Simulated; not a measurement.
# V_La in CaLa₂S₄: formation energy and charge states

A La vacancy (V_La) in CaLa₂S₄ (I4̄2d), in a supercell of 56 atoms, by PBEsol. Formation energies are given with chemical potentials of the pure elements. For La this is the La-rich limit, where the defect costs the most; other conditions shift all charge states alike. Each straight piece belongs to one charge state, whose charge is the slope; dots mark the transition levels.

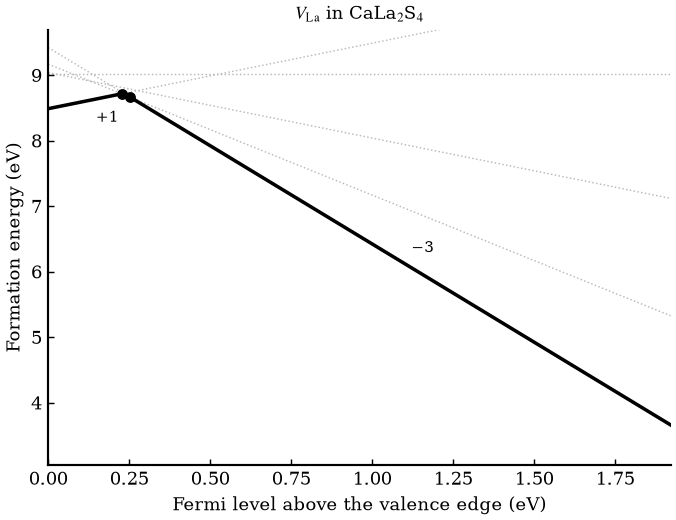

## Read from the plot

1. Which charge state is the lowest with the Fermi level 1.5 eV above the valence edge, and what does the defect cost there?
2. Where is the level ε(−2/−3)?
3. Does it act as a donor or an acceptor when the Fermi level is in the middle of the gap?

## Answers

1. −3, at 4.92 eV.
2. 0.25 eV above the valence edge, which is 1.67 eV below the conduction edge.
3. As an acceptor: it is negatively charged.

Charge states from +1 to −3 were run. Charged states carry corrections for the periodic images and the potential's zero, of up to 2.00 eV. The gap of 1.92 eV is that of PBEsol, which is as a rule too small; with a hybrid functional levels can move by several tenths of an eV too. Whether CaLa₂S₄ takes this structure at room conditions isn't tested here.

Unless a measurement is named, the values are calculated.

Wall times in the study that this comes from, which may hold more runs than are used here, all on 4 threads of Arm Neoverse V1, shared host:

| run | level | formula | atoms | charge | k-mesh | cutoff | runs | wall time |
| --- | --- | --- | --- | --- | --- | --- | --- | --- |
| relaxation of atoms | PBEsol | Ca8La15S32 | 55 | -3 to +1 | 1×1×1 | 420 eV | 3 | 93 s to 5.7 min each |
| relaxation of atoms | PBEsol, spin-polarised | Ca8La15S32 | 55 | -2 to +1 | 1×1×1 | 420 eV | 5 | 4.3 to 11 min each |
| relaxation of atoms | PBEsol | CaLa2S4 | 56 | 0 | 1×1×1 | 420 eV | 1 | 1.9 min |
| SCF and bands | PBEsol | CaLa2S4 | 14 | 0 | 5×5×5 | 420 eV | 2 | 2.5 to 2.6 min each |
| SCF, from a saved state | PBEsol | Ca8La15S32 | 55 | -3 to +1 | 2×2×2 | 420 eV | 3 | 2.1 to 2.4 min each |
| SCF, from a saved state | PBEsol, spin-polarised | Ca8La15S32 | 55 | 0 | 2×2×2 | 420 eV | 6 | 5.8 to 7.2 min each |
| SCF and fields at the nuclei, from a saved state | PBEsol, spin-polarised | Ca8La15S32 | 55 | -2 to +1 | 2×2×2 | 420 eV | 5 | 5.1 to 5.8 min each |
| SCF | PBEsol | CaLa2S4 | 56 | 0 | 2×2×2 | 420 eV | 1 | 3 min |
| place-levels (post-processing) | PBEsol | Ca8La15S32 | 55 | 0 | – | – | 1 | 0.91 s |

Each time is that of one step. Some steps read the files of earlier runs, which need not all be listed here.
